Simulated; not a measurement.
# Ta₂O₅: does the functional matter for S of holes?

Ta₂O₅, monoclinic, space group C2/m (No. 12), a = 8.564 Å, b = 6.699 Å, c = 5.830 Å and β = 131.4°. The same cell, computed in the unnamed code with PBEsol and r²SCAN; rigid bands, constant relaxation time.

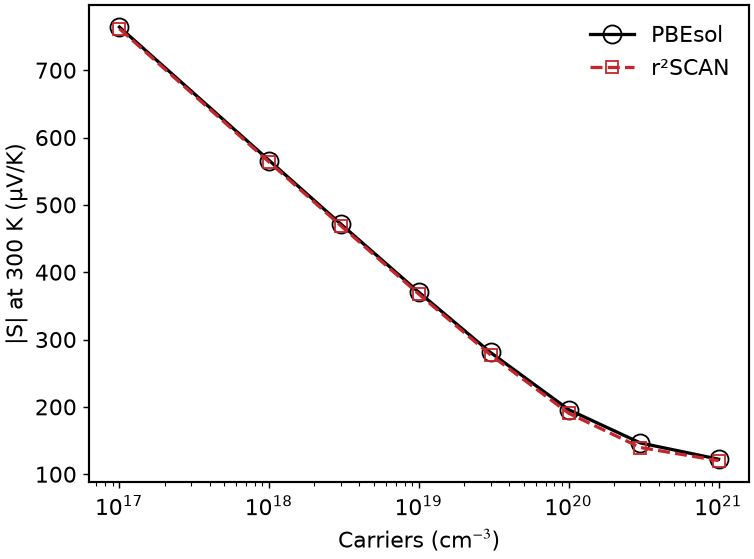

```
functional  gap (eV)  |S| at 10²⁰ cm⁻³ (µV/K)
    PBEsol      3.24                      196
    r²SCAN      3.74                      191
```

The gap ranges from 3.24 to 3.74 eV, but |S| of holes at 10²⁰ cm⁻³ differs by only 5 µV/K: with one kind of carrier S depends on the shape of its own band edge, not on the gap. Spin–orbit coupling is left out; it would split the bands at the edges, which can change the curves for holes most.

Measured cost of this study's runs, whether or not they are used above (unnamed code, Ta2O5, 7 atoms, k-mesh 4×4×4, cutoff 600 eV), all on 4 threads of Arm Neoverse V1, shared host:

| run | level | dense mesh | runs | wall time |
| --- | --- | --- | --- | --- |
| SCF | PBEsol | – | 1 | 4.4 s |
| cell relaxation | PBEsol | – | 2 | 9.5 to 33 s each |
| SCF, dense-mesh levels and bands, from a saved state | PBEsol | 6×6×8 | 1 | 23 s |
| SCF and states at listed k-points, from a saved state | PBEsol | – | 1 | 32 s |
| SCF | r2SCAN | – | 1 | 9.8 s |
| SCF, dense-mesh levels and bands, from a saved state | r2SCAN | 6×6×8 | 1 | 32 s |
| SCF and states at listed k-points, from a saved state | r2SCAN | – | 1 | 44 s |

Each time is that of one step. Some steps read the files of earlier runs, which need not all be listed here.
